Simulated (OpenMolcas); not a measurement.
**Multiconfigurational calculation, with input and output: Ni²⁺**

System: Ni²⁺, among 6 point charges of −0.98 e at 1.84 Å, octahedron (Oh), whose field is part of the energies.
Method: state-averaged CASSCF, active space 8 electrons in the shell 3d, basis ANO-RCC-VDZP, DKH2 scalar Hamiltonian, spin-orbit coupling by RASSI with atomic mean-field integrals (OpenMolcas).

**The input**
```
&GATEWAY
Coord
1

Ni 0.0 0.0 0.0
Basis=ANO-RCC-VDZP
Group=XYZ
NoMove
AngMom=0.0 0.0 0.0
AMFI
XField
3 Angstrom 0
1.840000 0.000000 0.000000 -0.980000
0.000000 1.840000 0.000000 -0.980000
0.000000 0.000000 1.840000 -0.980000
&SEWARD
&RASSCF
FileOrb=start.orb
Symmetry=1
Spin=3
nActEl=8 0 0
Inactive=3 6
Ras2=5 0
CIRoot=10 10 1
SDav=10
CIMx=300
Iter=120 100
PrWF=0.3
OrbListing=Nothing
MaxOrb=0
>>> COPY $Project.JobIph JOB001
&RASSCF
FileOrb=start.orb
Symmetry=1
Spin=1
nActEl=8 0 0
Inactive=3 6
Ras2=5 0
CIRoot=15 15 1
SDav=15
CIMx=300
Iter=120 100
PrWF=0.3
OrbListing=Nothing
MaxOrb=0
>>> COPY $Project.JobIph JOB002
&RASSI
NrOfJobIphs=2 10 15
1 2 3 4 5 6 7 8 9 10
1 2 3 4 5 6 7 8 9 10 11 12 13 14 15
IphNames
JOB001
JOB002
EJob
SpinOrbit
DIPRint=1.0
SOCoupling=1000.0
Subsets=2
Property=9
'ANGMOM' 1 'ANGMOM' 2 'ANGMOM' 3 'MLTPL  1' 1 'MLTPL  1' 2 'MLTPL  1' 3
'AMFI' 1 'AMFI' 2 'AMFI' 3
SOProperty=3
'ANGMOM' 1 'ANGMOM' 2 'ANGMOM' 3
```

The file start.orb holds starting orbitals from an earlier step. A driver script formed the levels outside the program, from RASSI's spin-orbit matrix and the active-space energies, averaged over the components of each term or state.

Hardware: 1 thread of Arm Neoverse V1, 24 GiB of memory available, shared host.

Run as:
```bash
OMP_NUM_THREADS=1 MOLCAS_MEM=1689 MOLCAS_PROJECT=a pymolcas a.inp > a.log  # once for each step of the input, in one work folder
```

**The program's output (extracts)**
```
--- SEWARD ---
Basis set label: NI.ANO-RCC...5S4P2D1F.

      Electronic valence basis set:
      ------------------
      Associated Effective Charge  28.000000 au
      Associated Actual Charge     28.000000 au
      Nuclear Model: Point charge

      Shell  nPrim  nBasis  Cartesian Spherical Contaminant
         s      21       5        X
         p      15       4        X
         d      10       2                 X
         f       6       1                 X
                  Relativistic Douglas-Kroll-Hess integrals:
                    - DKH order of Hamiltonian: 2
                    - DKH order of Properties : 0
                  Atomic mean-field integrals
--- RASSCF ---
Wave function specifications:
      -----------------------------

      Number of closed shell electrons          18
      Number of electrons in active shells       8
      Max number of holes in RAS1 space          0
      Max nr of electrons in RAS3 space          0
      Number of inactive orbitals                9
      Number of active orbitals                  5
      Number of secondary orbitals              20
      Spin quantum number                      1.0
      State symmetry                             1
Orbital specifications:
      -----------------------

      Symmetry species                           1   2
                                                ag  au
      Frozen orbitals                            0   0
      Inactive orbitals                          3   6
      Active orbitals                            5   0
      RAS1 orbitals                              0   0
      RAS2 orbitals                              5   0
      RAS3 orbitals                              0   0
      Secondary orbitals                         7  13
      Deleted orbitals                           0   0
      Number of basis functions                 15  19
      Number of CSFs                            10
      Number of root(s) required                10
      Iter CI   SX   CI       RASSCF       Energy    max ROT     max BLB   max BLB  Level Ln srch  Step   QN
          iter iter root      energy       change     param      element    value   shift minimum  type update
 Nr of preliminary CI iterations:   1
      Total energies have been shifted. Add                -1000.00 au
        1   1    6    0  -521.46743860    0.00E+00  -9.12E-02    8  15 1  3.29E-01*  0.00   0.00    SX    NO
        2   1    6    0  -521.48774028   -2.03E-02*  6.61E-02    5  11 2  2.86E-01*  0.26   0.00    SX    NO
        3   1    6    0  -521.50883362   -2.11E-02* -5.61E-02    5  11 2 -2.16E-01*  0.00   0.00    SX    NO
        4   1    6    0  -521.51239403   -3.56E-03*  5.11E-02    5  11 2  1.98E-01*  0.22   0.00    SX    NO
        5   1    5    0  -521.52169764   -9.30E-03* -2.10E-02    5  11 2 -1.72E-01*  0.00   0.55    LS   YES
        6   1    5    0  -521.54347664   -2.18E-02* -2.12E-03    5  11 2 -1.94E-02*  0.09   1.11    QN   YES
        7   1    4    0  -521.54368343   -2.07E-04* -1.14E-04    4  10 2 -8.85E-04*  0.10   1.03    QN   YES
        8   1    3    0  -521.54368382   -3.89E-07*  3.12E-05    5  12 1 -9.50E-05   0.10   1.15    QN   YES
        9   1    3    0  -521.54368384   -1.65E-08*  5.59E-06    4  11 1 -2.00E-05   0.10   1.13    QN   YES
       10   1    3    0  -521.54368384   -4.91E-10  -6.90E-07    6  12 2  4.59E-06   0.10   1.10    QN   YES
      Convergence after 10 iterations
       11   1    3    0  -521.54368384   -1.14E-11  -6.90E-07    6  12 2  3.43E-07   0.10   1.10    QN   YES
      Natural orbitals and occupation numbers for root  1
      sym 1:   2.000000   2.000000   1.000000   2.000000   1.000000
      Natural orbitals and occupation numbers for root  2
      sym 1:   1.926959   1.073041   1.926959   2.000000   1.073041
      Natural orbitals and occupation numbers for root  3
      sym 1:   1.930351   2.000000   1.930351   1.069649   1.069649
::    RASSCF root number  1 Total energy:  -1521.58738816
::    RASSCF root number  2 Total energy:  -1521.57305667
::    RASSCF root number  3 Total energy:  -1521.57305667
::    RASSCF root number  4 Total energy:  -1521.57305667
::    RASSCF root number  5 Total energy:  -1521.56181437
::    RASSCF root number  6 Total energy:  -1521.56181437
::    RASSCF root number  7 Total energy:  -1521.56181437
::    RASSCF root number  8 Total energy:  -1521.48161236
::    RASSCF root number  9 Total energy:  -1521.48161236
::    RASSCF root number 10 Total energy:  -1521.48161236
--- RASSCF ---
Wave function specifications:
      -----------------------------

      Number of closed shell electrons          18
      Number of electrons in active shells       8
      Max number of holes in RAS1 space          0
      Max nr of electrons in RAS3 space          0
      Number of inactive orbitals                9
      Number of active orbitals                  5
      Number of secondary orbitals              20
      Spin quantum number                      0.0
      State symmetry                             1
Orbital specifications:
      -----------------------

      Symmetry species                           1   2
                                                ag  au
      Frozen orbitals                            0   0
      Inactive orbitals                          3   6
      Active orbitals                            5   0
      RAS1 orbitals                              0   0
      RAS2 orbitals                              5   0
      RAS3 orbitals                              0   0
      Secondary orbitals                         7  13
      Deleted orbitals                           0   0
      Number of basis functions                 15  19
      Number of CSFs                            15
      Number of root(s) required                15
      Iter CI   SX   CI       RASSCF       Energy    max ROT     max BLB   max BLB  Level Ln srch  Step   QN
          iter iter root      energy       change     param      element    value   shift minimum  type update
 Nr of preliminary CI iterations:   1
      Total energies have been shifted. Add                -1000.00 au
        1   1    3    0  -521.45902550    0.00E+00  -3.40E-03    6  13 1 -1.17E-02*  0.10   0.00    SX    NO
        2   1    5    0  -521.45908314   -5.76E-05*  2.51E-03    6  12 2 -1.13E-02*  0.08   0.00    SX    NO
        3   1    5    0  -521.45909069   -7.55E-06* -2.52E-03    6  12 2  8.90E-03*  0.09   0.00    SX    NO
        4   1    5    0  -521.45909704   -6.35E-06*  2.39E-03    6  12 2 -8.82E-03*  0.08   0.00    SX    NO
        5   1    5    0  -521.45910201   -4.97E-06*  1.16E-03    6  12 2  8.38E-03*  0.09   0.51    LS   YES
        6   1    3    0  -521.45915855   -5.65E-05* -1.04E-05    6  13 1 -5.53E-05   0.09   1.01    QN   YES
        7   1    3    0  -521.45915855   -2.57E-09   1.12E-06    6  12 2 -6.75E-06   0.09   1.06    QN   YES
      Convergence after  7 iterations
        8   1    3    0  -521.45915855   -3.52E-11   1.12E-06    6  12 2 -9.70E-07   0.09   1.06    QN   YES
      Natural orbitals and occupation numbers for root  1
      sym 1:   1.995240   1.192257   1.192257   1.780154   1.840091
      Natural orbitals and occupation numbers for root  2
      sym 1:   1.963503   1.192257   1.192257   1.748417   1.903566
      Natural orbitals and occupation numbers for root  3
      sym 1:   1.519058   1.929067   1.346671   1.697443   1.507762
::    RASSCF root number  1 Total energy:  -1521.50546724
::    RASSCF root number  2 Total energy:  -1521.50546724
::    RASSCF root number  3 Total energy:  -1521.49554025
::    RASSCF root number  4 Total energy:  -1521.49554025
::    RASSCF root number  5 Total energy:  -1521.49554025
::    RASSCF root number  6 Total energy:  -1521.46228489
::    RASSCF root number  7 Total energy:  -1521.45918086
::    RASSCF root number  8 Total energy:  -1521.45918086
::    RASSCF root number  9 Total energy:  -1521.45918086
::    RASSCF root number 10 Total energy:  -1521.45383002
::    RASSCF root number 11 Total energy:  -1521.45383002
::    RASSCF root number 12 Total energy:  -1521.45090011
::    RASSCF root number 13 Total energy:  -1521.45090011
::    RASSCF root number 14 Total energy:  -1521.45090011
::    RASSCF root number 15 Total energy:  -1521.28963517
--- RASSI ---
SPIN-FREE ENERGIES:
  (Shifted by EMIN (a.u.) =      -1521.5873881594)

 SF State       Relative EMIN(au)   Rel lowest level(eV)    D:o, cm**(-1)      L_eff

     1             0.0000000000        0.0000000000              0.0000         3.0
     2             0.0143314881        0.3899796590           3145.3981         3.0
     3             0.0143314881        0.3899796590           3145.3981         3.0
     4             0.0143314881        0.3899796590           3145.3981         3.0
     5             0.0255737894        0.6958982619           5612.7980         3.0
     6             0.0255737894        0.6958982619           5612.7980         3.0
     7             0.0255737894        0.6958982619           5612.7980         3.0
    11             0.0819209188        2.2291817633          17979.5635         2.2
    12             0.0819209188        2.2291817633          17979.5635         2.2
    13             0.0918479060        2.4993088463          20158.2853         2.1
    14             0.0918479060        2.4993088463          20158.2853         2.1
    15             0.0918479060        2.4993088463          20158.2853         2.1
    10             0.1057757983        2.8783061037          23215.1043         1.0
     8             0.1057757983        2.8783061037          23215.1043         1.0
     9             0.1057757983        2.8783061037          23215.1043         1.0
    16             0.1251032689        3.4042333714          27456.9938         4.0
    17             0.1282072980        3.4886983052          28138.2495         4.0
    18             0.1282072980        3.4886983052          28138.2495         4.0
    19             0.1282072980        3.4886983052          28138.2495         4.0
    20             0.1335581396        3.6343021240          29312.6235         3.9
    21             0.1335581396        3.6343021240          29312.6235         3.9
    22             0.1364880496        3.7140290361          29955.6644         4.0
    23             0.1364880496        3.7140290361          29955.6644         4.0
    24             0.1364880496        3.7140290361          29955.6644         4.0
    25             0.2977529880        8.1022715623          65349.2273         0.1
     Dipole printing threshold changed to   1.00000000E+00
Eigenvalues of complex Hamiltonian:
   -----------------------------------
  (Shifted by EMIN (a.u.) =      -1521.5873881594)

 SO State       Relative EMIN(au)   Rel lowest level(eV)    D:o, cm**(-1)     J-value

     1            -0.0013123292        0.0000000000              0.0000         2.8
     2            -0.0013123292        0.0000000000              0.0000         3.0
     3            -0.0013123292        0.0000000000              0.0000         2.8
     4             0.0117272111        0.3548239674           2861.8483         3.3
     5             0.0117272111        0.3548239674           2861.8483         2.7
     6             0.0126379492        0.3796064129           3061.7322         3.2
     7             0.0126379492        0.3796064129           3061.7322         3.2
     8             0.0126379492        0.3796064129           3061.7322         2.2
     9             0.0154702092        0.4566761340           3683.3414         2.4
    10             0.0154702092        0.4566761340           3683.3414         2.3
    11             0.0154702092        0.4566761340           3683.3414         2.3
    12             0.0158741625        0.4676682650           3771.9989         2.4
    13             0.0208325717        0.6025934512           4860.2440         3.2
    14             0.0240856821        0.6911150950           5574.2192         2.7
    15             0.0240856821        0.6911150950           5574.2192         2.6
    16             0.0240856821        0.6911150950           5574.2192         2.7
    17             0.0284609166        0.8101712929           6534.4722         1.9
    18             0.0284609166        0.8101712929           6534.4722         2.1
    19             0.0284609166        0.8101712929           6534.4722         2.1
    20             0.0291776494        0.8296745833           6691.7768         1.6
    21             0.0291776494        0.8296745833           6691.7768         2.0
    22             0.0816192180        2.2566823625          18201.3707         2.0
    23             0.0816192180        2.2566823625          18201.3707         1.3
    24             0.0905644613        2.5000948326          20164.6247         1.7
    25             0.0905644613        2.5000948326          20164.6247         1.7
    26             0.0905644613        2.5000948325          20164.6247         1.4
    27             0.1049470278        2.8914644058          23321.2332         1.0
    28             0.1049470278        2.8914644058          23321.2332         2.0
    29             0.1057960995        2.9145688251          23507.5829         1.8
    30             0.1057960995        2.9145688251          23507.5829         1.8
    31             0.1057960995        2.9145688251          23507.5829         1.1
    32             0.1073266017        2.9562159104          23843.4893         0.6
    33             0.1073266017        2.9562159104          23843.4893         0.7
    34             0.1073266017        2.9562159104          23843.4893         1.0
    35             0.1085660738        2.9899436645          24115.5220         0.1
    36             0.1252027787        3.4426514685          27766.8567         3.2
    37             0.1282954665        3.5268077909          28445.6232         1.8
    38             0.1282954665        3.5268077909          28445.6232         3.7
    39             0.1282954665        3.5268077909          28445.6232         3.7
    40             0.1336890281        3.6735740784          29629.3731         2.8
    41             0.1336890281        3.6735740784          29629.3731         3.4
Weights of the five most important spin-orbit-free states for each spin-orbit state.

 SO State  Total energy (au)           Spin-free states, spin, and weights
 -------------------------------------------------------------------------------------------------------
    1        -0.001312       1 1.0  0.9278    4 1.0  0.0348    2 1.0  0.0252    3 1.0  0.0106    5 1.0  0.0004
    2        -0.001312       1 1.0  0.9278    3 1.0  0.0332    2 1.0  0.0331    4 1.0  0.0044    7 1.0  0.0004
    3        -0.001312       1 1.0  0.9278    4 1.0  0.0315    3 1.0  0.0268    2 1.0  0.0123    7 1.0  0.0003
    4         0.011727       4 1.0  0.5274    3 1.0  0.2056    2 1.0  0.1725    6 1.0  0.0475    7 1.0  0.0451
    5         0.011727       2 1.0  0.4312    3 1.0  0.3981    4 1.0  0.0763    5 1.0  0.0617    7 1.0  0.0169
    6         0.012638       4 1.0  0.4430    3 1.0  0.2487    2 1.0  0.2301    5 1.0  0.0382    7 1.0  0.0207
    7         0.012638       4 1.0  0.4435    2 1.0  0.2522    3 1.0  0.2260    5 1.0  0.0380    6 1.0  0.0215
    8         0.012638       3 1.0  0.4470    2 1.0  0.4395    7 1.0  0.0388    6 1.0  0.0374    4 1.0  0.0353
    9         0.015470       4 1.0  0.4281    3 1.0  0.3782    2 1.0  0.0724    1 1.0  0.0702    5 1.0  0.0237
   10         0.015470       2 1.0  0.3985    4 1.0  0.3822    3 1.0  0.0981    1 1.0  0.0702    5 1.0  0.0223
   11         0.015470       2 1.0  0.4078    3 1.0  0.4025    1 1.0  0.0702    4 1.0  0.0684    6 1.0  0.0242
   12         0.015874       2 1.0  0.3333    4 1.0  0.3333    3 1.0  0.3333    1 1.0  0.0000    5 1.0  0.0000
```

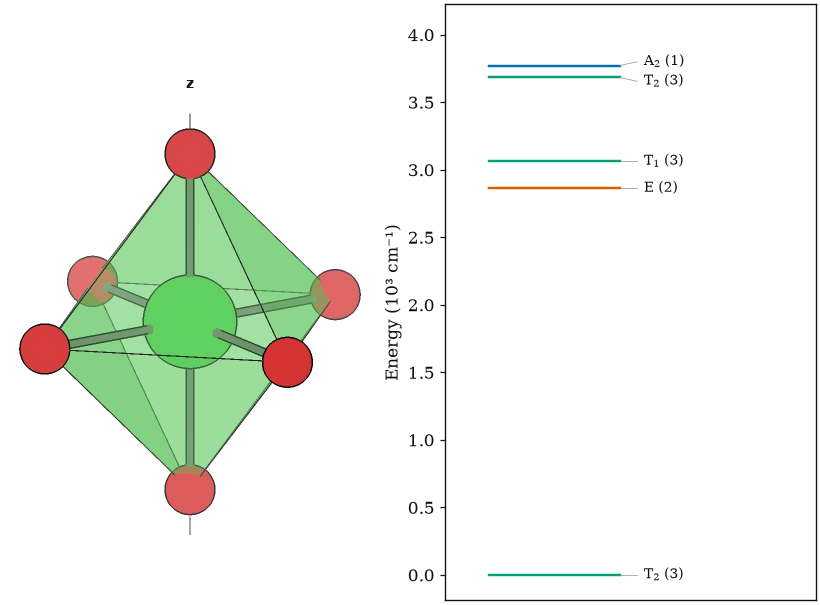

*Ni²⁺ (3d⁸) among 6 point charges of −0.98 e at 1.84 Å, arranged as: octahedron (Oh), with its levels. Labels give the representation in O, Td, D4 or D3 as the site allows (double group for half-integer spin) where it could be assigned and, in brackets, the degeneracy; spin-free states, where drawn, share the zero of the spin-orbit levels.*

The ground level is T₂, 3-fold degenerate, 100 % from states of spin multiplicity 3. The next level lies at 2,860 cm⁻¹ (E).

**Key numbers**

| quantity | value |
| --- | --- |
| outcome | converged |
| energy of the lowest spin-free term | −1521.58739 hartree |
| energy of the lowest spin-orbit level | −1521.58870 hartree |
| largest spread among components of a term | 0.0 cm⁻¹ |
| wall time | 6 s |

**Remarks**

Without dynamic correlation the splittings between terms come out too large, often by 20 to 50 %. To bear in mind: point charges lack covalency, field too small at true ligand charges.
